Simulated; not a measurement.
# Structure of LaBiS₂O

LaBiS₂O, tetragonal, space group P4/nmm (No. 129), a = 4.010 Å and c = 13.868 Å. This is the relaxed structure, by PBEsol.

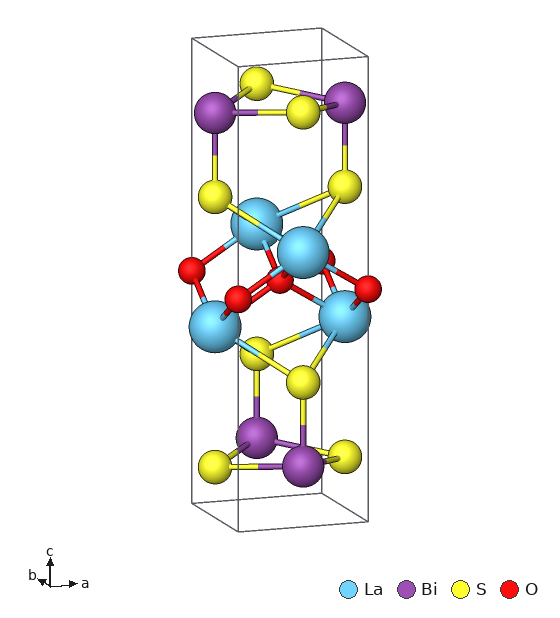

The picture shows more atoms than one cell owns: a corner is shared by eight cells, an edge by four and a face by two. That gives:

| element | place | drawn | share of each | atoms |
| --- | --- | --- | --- | --- |
| La | on a face | 4 | 1/2 | 2 |
| Bi | on a face | 4 | 1/2 | 2 |
| S | on a face | 8 | 1/2 | 4 |
| O | on an edge | 4 | 1/4 | 1 |
| O | inside | 1 | 1 | 1 |

So the cell holds 2 La, 2 Bi, 4 S and 2 O, which is two formula units of LaBiS₂O.

Its volume is 222.94 Å³ and the atoms in it weigh 856.01 u, so the density is 856.01 × 1.6605 / 222.94 = 6.38 g/cm³.

Run time: 12 min on 4 threads of Intel Xeon at 2.50GHz (Skylake/Cascade Lake), shared host (cell relaxation, PBEsol, spin-orbit, LaBiS2O, 10 atoms, k-mesh 6×6×2, cutoff 600 eV).
